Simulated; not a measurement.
# The self-interstitial N_i (6-fold void) in Al3GaN4 (Pm) at charge −2

How does the lattice of Al3GaN4 (Pm) respond to N_i (6-fold void) at charge −2, and which states lie at the filling edge? The model is a cell of 96 host atoms with 1 N put in.

Calculated with an electronic-structure code; plane-wave PAW DFT, PBEsol; relaxation and single points of a defect supercell at fixed charge in a uniform background.

## (1) The structure

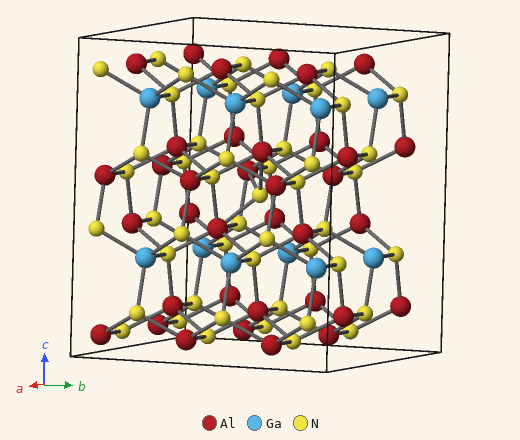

Start, viewed from a free direction; aluminium red, gallium blue, nitrogen yellow.

The cell holds 97 atoms: 36 Al, 12 Ga and 49 N. Its edges and angles: a = 10.087 Å, b = 9.390 Å, c = 10.836 Å, α = 90.0°, β = 90.0°, γ = 90.0°. It derives from Al3GaN4 (space group Pm). Nearest the centre at fractional (0.409, 0.288, 0.022): N97 at 0.00 Å, Al58 at 1.86 Å, Al67 at 1.86 Å, N24 at 1.86 Å, N15 at 1.86 Å, N54 at 2.03 Å, Al1 at 2.07 Å, Al74 at 2.47 Å. The cell carries charge −2.

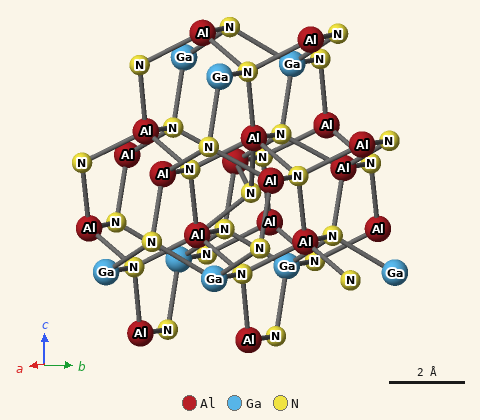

The atoms within 5 Å of the centre.

Known beforehand: the electronic dielectric constant, (4.99, 4.79, 4.80), and the static one, (9.98, 8.63, 8.67), from a response run on this crystal (DFPT, PBEsol) at that run's own cell.

The cell's shortest repeat is 9.4 Å.

The total moment is held at 1 μB.

## (2) Relaxing the atoms, PBEsol

Each atom starts 0.05 Å or so off its site in a random direction. Forces are taken at one point at (¼, ¼, ¼). The cell holds 2 electrons more than the neutral one, with a uniform background that keeps it neutral on the whole. The electron count is odd, so at least one spin is unpaired; this run locks the moment at 1 μB.

qm2_M1.relax/input.yaml

```yaml
crystal:
  lattice:
    - [5.04346018, 0.0, 0.00012639]
    - [0.0, 3.13005226, 0.0]
    - [-0.00322408, 0.0, 5.41800952]
  atoms:
    - { symbol: Al, position: [0.50022857, 0.5, 0.16733093] }
    - { symbol: Al, position: [0.00091951, 0.5, 0.83480524] }
    - { symbol: Al, position: [0.00108727, 0.0, 0.33169215] }
    - { symbol: Ga, position: [0.49941951, 0.0, 0.66620202] }
    - { symbol: "N", position: [0.11117457, 0.0, 0.66632662] }
    - { symbol: "N", position: [0.12245535, 0.5, 0.16715505] }
    - { symbol: "N", position: [0.6251239, 0.5, 0.84019356] }
    - { symbol: "N", position: [0.62319033, 0.0, 0.32629544] }
  supercell: [2, 3, 2]
  defects:
    - { interstitial: { symbol: "N", position: [0.408744, 0.288057, 0.022429] } }
total_charge: -2
basis:
  ecutwfc: 420
  xc_grid: 2
hamiltonian:
  xc: pbesol
kpoints:
  mp_grid: { grid: [1, 1, 1], shift: [0.25, 0.25, 0.25] }
magnetization:
  spin_polarized: true
  initial_magnetization: 1
  spin_locking: { lock_magnetization: hard }
scf:
  occupations: { method: fixed }
  max_iter: 100
output:
  forces: true
  charged_corrections: { epsilon: [4.99, 4.79, 4.8], static_epsilon: [9.98, 8.63, 8.67] }
relax:
  f_tol: 0.02
  max_steps: 80
  random_displacement: { amplitude: 0.05, seed: 6008 }
checkpoint:
  write: "../qm2_M1.relax.run"
  compress: false
  write_wavefunctions: true
  write_every: 100000
```

The run is started by

```bash
$ dft run input.yaml --threads 4 --pin off --max-ram 14131MiB --backend cpu --events-out ev --progress --plain --runs-dir out
```

Numbers of over 12 decimals in the logs are rounded to 6 here.

Output:

```text
[... repeated set-up lines and file paths are left out, and long positions are rounded to six places ...]
Engine: dft, x86_64-unknown-linux-gnu
Pseudopotentials: kind: paw
Pseudopotential: Al, paw, valence charge 3, recommended cutoff 420 eV (normal), Al.paw
Pseudopotential: Ga, paw, valence charge 13, recommended cutoff 420 eV (normal), Ga.paw
Pseudopotential: N, paw, valence charge 5, recommended cutoff 420 eV (normal), N.paw
Functional definition: PBEsol
  exchange = pbesol_x
  correlation = pbesol_c
Crystal: 97 atoms, lattice volume = 1026.364 Å³
Basis set: ecut = 420 eV, 20007 PW (Γ), exchange–correlation on 144×128×150 points (8 copies of the dense FFT grid, shifted against one another)
Bands: 353, of which v1, the nominal top of the filled ones, is band 256 counted from 1 (255 counted from 0)
Symmetry: 1 space group operations
k-points: 1
Non-local potential: Al, projectors of the file, l = 0: 2, l = 1: 2, l = 2: 1
Non-local potential: Ga, projectors of the file, l = 0: 2, l = 1: 2, l = 2: 3, l = 3: 1
Non-local potential: N, projectors of the file, l = 0: 2, l = 1: 2, l = 2: 1
PAW form: soft (Blöchl's): semilocal exchange-correlation on the pseudo side does not see the compensation charge
PAW frozen core: Al, regenerated for the run's functional, and the local potential with it (the file was generated under x = pbe(κ = 0.804, μ = 0.219515), c = pbe(β = 0.066725))
PAW frozen core: Ga, regenerated for the run's functional, and the local potential with it (the file was generated under x = pbe(κ = 0.804, μ = 0.219515), c = pbe(β = 0.066725))
PAW frozen core: N, regenerated for the run's functional, and the local potential with it (the file was generated under x = pbe(κ = 0.804, μ = 0.219515), c = pbe(β = 0.066725))
PAW one-centre angular grid: Al, 110 points (default); XC on 64 Gauss nodes
PAW one-centre angular grid: Ga, 590 points (default); XC on 64 Gauss nodes
PAW one-centre angular grid: N, 110 points (default); XC on 64 Gauss nodes
Initial density: superposition of atomic densities (chi_scale 0.1, normalization cell, long waves kept (reshape's long-wave potential 0.25 eV rms))
Starting moments: Σ|m| = 1 μB on 97 of 97 sites
Initial wavefunctions: pseudopotential atomic-orbital guess
Functional: x = pbesol(κ = 0.804, μ = 0.123457), c = pbesol(β = 0.046)
SCF iter   1: F=—  HF=-82483.363245 eV  |F-HF|=—  |Δ(HF+E_count)|=         —  Δρ=5.93e-2 (↑5.93e-2 ↓5.93e-2)  dr2=1.64e2  dr2_m=3.95e-1  M=1.000 μB ∫|m|=1.031 μB  β_m=0.30  ethr=3.10e-3  ⟨swp⟩=5.0  Hψ=2128  notcnv=0  defer=186
preconditioner: auto → Resta (q_TF=auto, 2.429 Å⁻¹)  ε∞=3.8  [insulator: Δε(μ)=0.371 eV  Ē_g=15.554 eV  n_scr=252 (ndim 8)  ℏωp=26.2 eV  f_vac=0.000  ε∞_Penn≈3.8]
spin=Collinear: Resta preconditioning applied to the charge; magnetization (m = ρ↑ − ρ↓) channel mixes plain (no charge-response kernel on spin).
SCF iter   2: F=—  HF=-82447.161957 eV  |F-HF|=—  |Δ(HF+E_count)|=    3.62e1  Δρ=3.16e-2 (↑3.10e-2 ↓3.16e-2)  dr2=4.26e1  dr2_m=1.72e-1  M=1.000 μB ∫|m|=1.031 μB  β_m=0.44  ethr=3.10e-3  ⟨swp⟩=2.5  Hψ=1231  notcnv=0  defer=188
SCF iter   3: F=—  HF=-82435.079557 eV  |F-HF|=—  |Δ(HF+E_count)|=    1.21e1  Δρ=1.27e-2 (↑1.27e-2 ↓1.26e-2)  dr2=3.87e0  dr2_m=4.28e-2  M=1.000 μB ∫|m|=1.169 μB  β_m=0.66  ethr=3.10e-3  ⟨swp⟩=2.5  Hψ=1033  notcnv=0  defer=189
SCF iter   4: F=—  HF=-82434.662612 eV  |F-HF|=—  |Δ(HF+E_count)|=   4.17e-1  Δρ=1.16e-2 (↑7.67e-3 ↓1.16e-2)  dr2=7.99e0  dr2_m=5.32e-2  M=1.000 μB ∫|m|=1.713 μB  β_m=0.48  ethr=7.58e-4  ⟨swp⟩=3.0  Hψ=930  notcnv=0  defer=190
SCF iter   5: F=—  HF=-82434.245697 eV  |F-HF|=—  |Δ(HF+E_count)|=   4.17e-1  Δρ=2.99e-3 (↑2.90e-3 ↓2.99e-3)  dr2=6.67e-1  dr2_m=3.11e-3  M=1.000 μB ∫|m|=1.152 μB  β_m=0.47  ethr=7.58e-4  ⟨swp⟩=2.5  Hψ=1130  notcnv=0  defer=191
SCF iter   6: F=—  HF=-82434.197590 eV  |F-HF|=—  |Δ(HF+E_count)|=   4.81e-2  Δρ=1.62e-3 (↑1.42e-3 ↓1.62e-3)  dr2=1.80e-1  dr2_m=1.04e-3  M=1.000 μB ∫|m|=1.181 μB  β_m=0.64  ethr=1.31e-4  ⟨swp⟩=2.0  Hψ=874  notcnv=0  defer=190
SCF iter   7: F=—  HF=-82434.186956 eV  |F-HF|=—  |Δ(HF+E_count)|=   1.06e-2  Δρ=5.69e-4 (↑4.84e-4 ↓5.69e-4)  dr2=1.33e-2  dr2_m=5.54e-4  M=1.000 μB ∫|m|=1.232 μB  β_m=0.68  ethr=3.52e-5  ⟨swp⟩=2.5  Hψ=820  notcnv=0  defer=191
SCF iter   8: F=—  HF=-82434.187413 eV  |F-HF|=—  |Δ(HF+E_count)|=   4.57e-4  Δρ=4.27e-4 (↑1.20e-4 ↓4.27e-4)  dr2=4.13e-3  dr2_m=4.28e-4  M=1.000 μB ∫|m|=1.277 μB  β_m=0.77  ethr=2.60e-6  ⟨swp⟩=3.0  Hψ=931  notcnv=0  defer=191
SCF iter   9: F=—  HF=-82434.187648 eV  |F-HF|=—  |Δ(HF+E_count)|=   2.35e-4  Δρ=2.77e-4 (↑9.19e-5 ↓2.77e-4)  dr2=2.03e-3  dr2_m=1.33e-4  M=1.000 μB ∫|m|=1.285 μB  β_m=0.79  ethr=8.08e-7  ⟨swp⟩=2.0  Hψ=1017  notcnv=0  defer=190
SCF iter  10: F=—  HF=-82434.187506 eV  |F-HF|=—  |Δ(HF+E_count)|=   1.42e-4  Δρ=7.37e-5 (↑5.03e-5 ↓7.37e-5)  dr2=1.45e-4  dr2_m=7.16e-6  M=1.000 μB ∫|m|=1.283 μB  β_m=0.69  ethr=3.98e-7  ⟨swp⟩=2.0  Hψ=964  notcnv=0  defer=190
SCF iter  11: F=—  HF=-82434.187464 eV  |F-HF|=—  |Δ(HF+E_count)|=   4.18e-5  Δρ=1.93e-5 (↑1.45e-5 ↓1.93e-5)  dr2=1.98e-5  dr2_m=5.97e-7  M=1.000 μB ∫|m|=1.284 μB  β_m=0.75  ethr=2.83e-8  ⟨swp⟩=2.0  Hψ=1029  notcnv=0  defer=190
SCF iter  12: F=-82434.187461 eV  HF=-82434.187462 eV  |F-HF|=1.30e-6  |Δ(HF+E_count)|=   1.50e-6  Δρ=6.59e-6 (↑5.99e-6 ↓6.59e-6)  dr2=1.24e-6  dr2_m=1.40e-7  M=1.000 μB ∫|m|=1.283 μB  ethr=1.96e-9  ⟨swp⟩=4.0  Hψ=1712  notcnv=0
SCF 1 converged in 12 iterations: F = -82434.187461 eV  dr2 = 1.24e-6
  greatest PAW one-centre occupation: 0.996 electrons in one spin orbital (limit 2), on the Ga atom at site 27 (counted from 0), in its partial waves of l = 2
relax step   1: F+E_penalty+E_count = -82434.18746111 eV  Δ(F+E_penalty+E_count) = +0.000e0 eV  max|allowed force component| = 3.709e0 eV/Å  Δτ_max = 0.0000 Å  (12 SCF iters, dr2 threshold 1.00e-5 eV, accepted)
[... the SCF cycles and remarks between the steps are left out from here to the last step ...]
relax step   2: F+E_penalty+E_count = -82438.66083708 eV  Δ(F+E_penalty+E_count) = -4.473e0 eV  max|allowed force component| = 2.412e0 eV/Å  Δτ_max = 0.1519 Å  (7 SCF iters, dr2 threshold 1.00e-4 eV, accepted)
relax step   3: F+E_penalty+E_count = -82440.24711309 eV  Δ(F+E_penalty+E_count) = -1.586e0 eV  max|allowed force component| = 1.254e0 eV/Å  Δτ_max = 0.2000 Å  (8 SCF iters, dr2 threshold 1.00e-4 eV, accepted)
relax step   4: F+E_penalty+E_count = -82440.57605211 eV  Δ(F+E_penalty+E_count) = -3.289e-1 eV  max|allowed force component| = 6.127e-1 eV/Å  Δτ_max = 0.0743 Å  (7 SCF iters, dr2 threshold 1.00e-4 eV, accepted)
relax step   5: F+E_penalty+E_count = -82440.63907423 eV  Δ(F+E_penalty+E_count) = -6.302e-2 eV  max|allowed force component| = 2.800e-1 eV/Å  Δτ_max = 0.0400 Å  (6 SCF iters, dr2 threshold 8.96e-5 eV, accepted)
relax step   6: F+E_penalty+E_count = -82440.48449224 eV  Δ(F+E_penalty+E_count) = +1.546e-1 eV  max|allowed force component| = 6.036e-1 eV/Å  Δτ_max = 0.2000 Å  (7 SCF iters, dr2 threshold 1.64e-5 eV, rejected (line search))
relax step   7: F+E_penalty+E_count = -82440.64543648 eV  Δ(F+E_penalty+E_count) = -6.362e-3 eV  max|allowed force component| = 2.921e-1 eV/Å  Δτ_max = 0.1000 Å  (9 SCF iters, accepted)
relax step   8: F+E_penalty+E_count = -82440.67293250 eV  Δ(F+E_penalty+E_count) = -2.750e-2 eV  max|allowed force component| = 9.267e-2 eV/Å  Δτ_max = 0.0374 Å  (6 SCF iters, dr2 threshold 1.78e-5 eV, accepted)
relax step   9: F+E_penalty+E_count = -82440.67622013 eV  Δ(F+E_penalty+E_count) = -3.288e-3 eV  max|allowed force component| = 1.001e-1 eV/Å  Δτ_max = 0.0096 Å  (6 SCF iters, dr2 threshold 8.65e-7 eV, accepted)
relax step  10: F+E_penalty+E_count = -82440.67795475 eV  Δ(F+E_penalty+E_count) = -1.735e-3 eV  max|allowed force component| = 7.025e-2 eV/Å  Δτ_max = 0.0356 Å  (7 SCF iters, dr2 threshold 1.01e-6 eV, accepted)
relax step  11: F+E_penalty+E_count = -82440.67872934 eV  Δ(F+E_penalty+E_count) = -7.746e-4 eV  max|allowed force component| = 2.282e-2 eV/Å  Δτ_max = 0.0067 Å  (5 SCF iters, dr2 threshold 2.43e-6 eV, accepted)
SCF iter   1: F=—  HF=-82440.678747 eV  |F-HF|=—  |Δ(HF+E_count)|=         —  Δρ=1.66e-4 (↑1.22e-4 ↓1.66e-4)  dr2=3.49e-4  dr2_m=5.42e-5  M=1.000 μB ∫|m|=1.095 μB  β_m=0.30  ethr=7.02e-7  ⟨swp⟩=4.0  Hψ=1379  notcnv=0  defer=191
SCF iter   2: F=—  HF=-82440.678720 eV  |F-HF|=—  |Δ(HF+E_count)|=   2.70e-5  Δρ=1.17e-4 (↑8.59e-5 ↓1.17e-4)  dr2=1.70e-4  dr2_m=2.87e-5  M=1.000 μB ∫|m|=1.095 μB  β_m=0.64  ethr=6.83e-8  ⟨swp⟩=2.0  Hψ=725  notcnv=0  defer=187
SCF iter   3: F=—  HF=-82440.678714 eV  |F-HF|=—  |Δ(HF+E_count)|=   6.16e-6  Δρ=1.79e-5 (↑1.33e-5 ↓1.79e-5)  dr2=6.86e-6  dr2_m=4.69e-7  M=1.000 μB ∫|m|=1.095 μB  β_m=0.62  ethr=3.33e-8  ⟨swp⟩=2.0  Hψ=1029  notcnv=0  defer=187
SCF iter   4: F=—  HF=-82440.678844 eV  |F-HF|=—  |Δ(HF+E_count)|=   1.30e-4  Δρ=5.68e-6 (↑5.08e-6 ↓5.68e-6)  dr2=6.93e-7  dr2_m=5.11e-8  M=1.000 μB ∫|m|=1.095 μB  β_m=0.74  ethr=1.34e-9  ⟨swp⟩=2.0  Hψ=955  notcnv=0  defer=187
SCF iter   5: F=—  HF=-82440.678844 eV  |F-HF|=—  |Δ(HF+E_count)|=   3.47e-8  Δρ=2.30e-6 (↑1.46e-6 ↓2.30e-6)  dr2=1.38e-7  dr2_m=7.03e-9  M=1.000 μB ∫|m|=1.095 μB  β_m=0.66  ethr=1.96e-11  ⟨swp⟩=4.0  Hψ=1741  notcnv=0
SCF iter   6: F=-82440.678844 eV  HF=-82440.678844 eV  |F-HF|=4.37e-10  |Δ(HF+E_count)|=   2.33e-8  Δρ=5.50e-7 (↑5.50e-7 ↓4.86e-7)  dr2=6.86e-9  dr2_m=6.22e-10  M=1.000 μB ∫|m|=1.095 μB  ethr=1.96e-11  ⟨swp⟩=3.5  Hψ=1710  notcnv=0
SCF 12 converged in 6 iterations: F = -82440.678844 eV  dr2 = 6.86e-9
relax step  12: F+E_penalty+E_count = -82440.67884389 eV  Δ(F+E_penalty+E_count) = -1.146e-4 eV  max|allowed force component| = 9.637e-3 eV/Å  Δτ_max = 0.0039 Å  (6 SCF iters, accepted)
NSCF: frozen V_eff on 1 k-points
the band table was solved once a step of the walk had ended and its energy, with any forces and stress, was formed, with the checks that follow a solve (3278 applications of the Hamiltonian). They found nothing against the state; [...]
SCF converged after 6 iterations
Stability checked in part: among states of this total moment the steps that led to this state did not find it unstable. No probe was made; neither looks for a lower state of another moment (fixed_total_moment; see scf.lower_state_search)
Magnetization: 1.0000 μB (256.0000 up, 255.0000 down)
Absolute magnetization: 1.0972 μB (∫|ρ↑−ρ↓|, with the PAW one-centre terms)
Spin contamination: 0.0029 ħ² per cell (⟨S²⟩ above its minimum at these occupations)
Per-site moments (μB) at R_I (Å): [(-0.000330399, 0.801916), (-4.4698950081181915e-6, 0.770375), (0.000654886, 0.782374), [... 94 left out ...]
Free energy (F): -82440.678844 eV
Harris-Foulkes:  -82440.678844 eV  (|F-HF|=4.37e-10)
Internal energy: -82440.678844 eV  (E = F + TS)
E sigma→0 (E₀):  -82440.678844 eV
Fermi energy:    9.393623 (↑ 9.393623, ↓ 9.313200) eV
--- Per-component energies (eV) ---
  E_band       = 337.768811
  E_kinetic    = 8852.312397
  E_local      = -38125.621655  (includes V_loc(G=0)·N_el)
  E_nonlocal   = 7764.329727
  E_hartree    = 16767.312758
  E_xc         = -5241.925193
  E_vxc        = -5583.941235  (∫ρ·V_xc dr)
  E_paw        = -45834.572615  (= ΣΔE_a)
  E_vpaw       = -6103.939067  (= ΣTr[D̂ρ^β])
  E_aug_tail   = 0.003665  (compensation charges beyond the density's cutoff)
  E_ewald      = -26634.939510
  E_core_change = 12.421581  (= ΣΔE_core)
  E_smearing   = -0.000000  (= −TS)
  E_closure    = -0.000000  (closes the sum)
  E_deformation_potential = -34.993369  (in the stress; not in F)
  Σ components = -82440.678844   (vs F -82440.678844, Δ=0.00e0)
--- Forces (eV/Å), atoms counted from 1 ---
  atom   1  Al    -0.00606612    -0.00228031    -0.00122940
  atom   2  Al     0.00117552     0.00078757     0.00078280
  [... 12 atoms left out ...]
  atom  15  N      0.00229570     0.00168567    -0.00041270
  [... 8 atoms left out ...]
  atom  24  N     -0.00651251     0.00186717     0.00117799
  [... 6 atoms left out ...]
  atom  31  N     -0.00416248     0.00792698    -0.00436329
  [... 22 atoms left out ...]
  atom  54  N     -0.00428746     0.00264915    -0.00197339
  [... 3 atoms left out ...]
  atom  58  Al     0.00351938     0.00380910     0.00037358
  [... 8 atoms left out ...]
  atom  67  Al     0.00127333    -0.00128337    -0.00187144
  [... 6 atoms left out ...]
  atom  74  Al    -0.00553361    -0.00281022    -0.00120984
  [... 2 atoms left out ...]
  atom  77  N     -0.00308264     0.00073390    -0.00183119
  [... 19 atoms left out ...]
  atom  97  N      0.00353989    -0.00346980     0.00863089
  max |Σ_I F_I| component: 3.20e-5 eV/Å
--- Charged-cell corrections in eV (Makov–Payne, q = -2.000 e, ε = [9.980, 8.630, 8.670]) ---
  F (periodic)     = -82440.678844  (uncorrected; the corrections below are reported, never added to it)
  E_corr1          = +0.886747  (monopole, q²α_M/2ε̄L, of the cell on which ε is isotropic)
  F Makov-Payne    = -82439.792097  (F + E_corr1; no measured alignment; for a localised charge, not one spread in a band: unchecked)
  no potential alignment in this run, which stands beside a crystal: run the host's input off dft write-host-input, and read the two finished runs by dft place-levels (neither reads a slab, a wire or a sheet, whose cell leaves a vacuum)
--- Band table (eV) ---
  k-point 0 ↑: bands = ["-7.5348", "-7.2410", "-7.1249", "-7.0892", [... 345 left out ...] "17.5711", "17.6552", "17.6810", "17.7380"]
  k-point 0 ↓: bands = ["-7.5142", "-7.1759", "-7.1214", "-7.0778", [... 345 left out ...] "17.5775", "17.6636", "17.6880", "17.7509"]
--- Relaxed structure (12 steps of the walk, 11 accepted, 0 SCFs on fresh bases) ---
  F+E_penalty+E_count = -82440.67884389 eV   max|allowed force component| = 9.637e-3 eV/Å
  atoms:
    - { symbol: Al, position: [0.270027, 0.185431, 0.075149] }
    - { symbol: Al, position: [-0.002119, 0.165468, 0.418792] }
    [... 12 atoms left out ...]
    - { symbol: N, position: [0.296049, 0.146793, 0.900582] }
    [... 8 atoms left out ...]
    - { symbol: N, position: [0.294120, 0.345648, 0.188504] }
    [... 6 atoms left out ...]
    - { symbol: N, position: [0.303802, 0.501027, 0.918094] }
    [... 22 atoms left out ...]
    - { symbol: N, position: [0.575397, 0.158424, 0.088945] }
    [... 3 atoms left out ...]
    - { symbol: Al, position: [0.492171, 0.170594, 0.914609] }
    [... 8 atoms left out ...]
    - { symbol: Al, position: [0.493382, 0.339855, 0.164631] }
    [... 6 atoms left out ...]
    - { symbol: Al, position: [0.495752, 0.474166, 0.929735] }
    [... 2 atoms left out ...]
    - { symbol: N, position: [0.566878, 0.329050, 0.820319] }
    [... 19 atoms left out ...]
    - { symbol: N, position: [0.421522, 0.309385, 0.013180] }
```

It took 3.8 min on 4 threads of Intel Xeon Platinum 8488C (Sapphire Rapids), shared host; peak memory 3.9 GiB; 15 min of CPU time.

Step by step:

```
step  energy less that of the first step (eV)  largest force component (eV/Å)
   1                                   0.0000                          3.7086
   2                                  -4.4734                          2.4123
   3                                  -6.0597                          1.2544
   4                                  -6.3886                          0.6127
   5                                  -6.4516                          0.2800
   6                                  -6.2970                          0.6036
   7                                  -6.4580                          0.2921
   8                                  -6.4855                          0.0927
   9                                  -6.4888                          0.1001
  10                                  -6.4905                          0.0702
  11                                  -6.4913                          0.0228
  12                                  -6.4914                          0.0096
```

Relaxation step 6 was tried and not accepted.

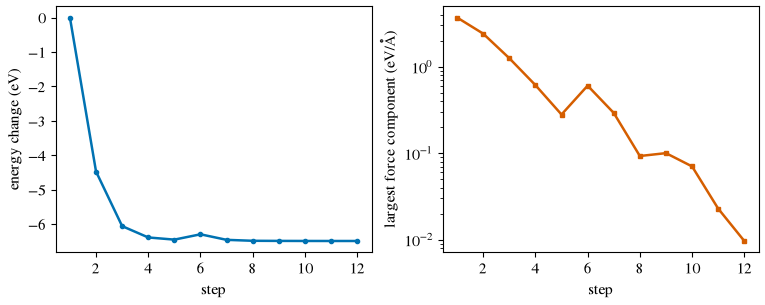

Energy and largest force along the relaxation.

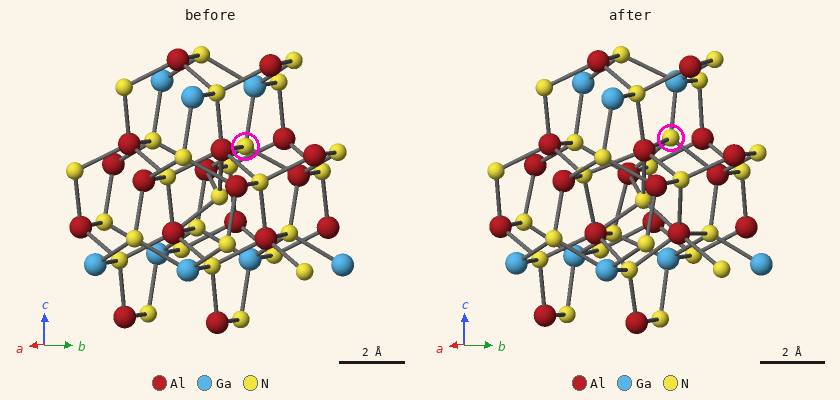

Before and after: the atoms that start within 5 Å of the centre. N24, which moves most, is ringed if it is among them.

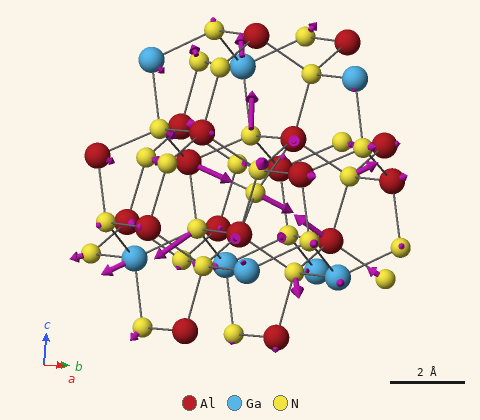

Displacements in the relaxation from the typed sites near the centre, exaggerated, the mean shift taken out; the longest in the cell stands for 0.35 Å.

The atoms that moved most (Å, from the sites as typed, ahead of the random displacement, the mean shift of all atoms taken out):

```
atom      dx      dy      dz  length
 N24  -0.179   0.117   0.275   0.349
 N15  -0.169  -0.185  -0.211   0.328
 Al1   0.198   0.178  -0.092   0.282
Al74  -0.050  -0.241   0.134   0.280
 N97   0.127   0.202  -0.100   0.258
Ga20  -0.087   0.033   0.176   0.199
Ga12  -0.089  -0.144  -0.101   0.197
 N77   0.112  -0.039  -0.139   0.182
```

The largest force component ends at 0.0096 eV/Å, within the tolerance of 0.02 eV/Å. The energy fell by 6.49 eV, counted from the randomly displaced start.

Neighbours of N97 at the end:

```
atom  distance (Å)
Al67         1.816
Al58         1.830
Al74         1.942
 Al1         2.035
 N54         2.256
 N24         2.319
 N15         2.328
 N31         2.389
```

(Continued in part 2 of 2.)

[Logs are printed without paths, hosts, clocks, repeated set-up lines and the standing remarks that a program may print on its own settings, such as how far it seeks lower states.]

[Hosts, paths, dates, database ids (printed as entryN), source tags and the programs' standing remarks are cut or masked in the printed files.]

[A defect's name tells the site on which it was built; relaxed atoms can leave that site.]

[For some hosts the program warned that the k-mesh of the response run may be too coarse for force constants and the static dielectric constant; such warnings are not shown here.]
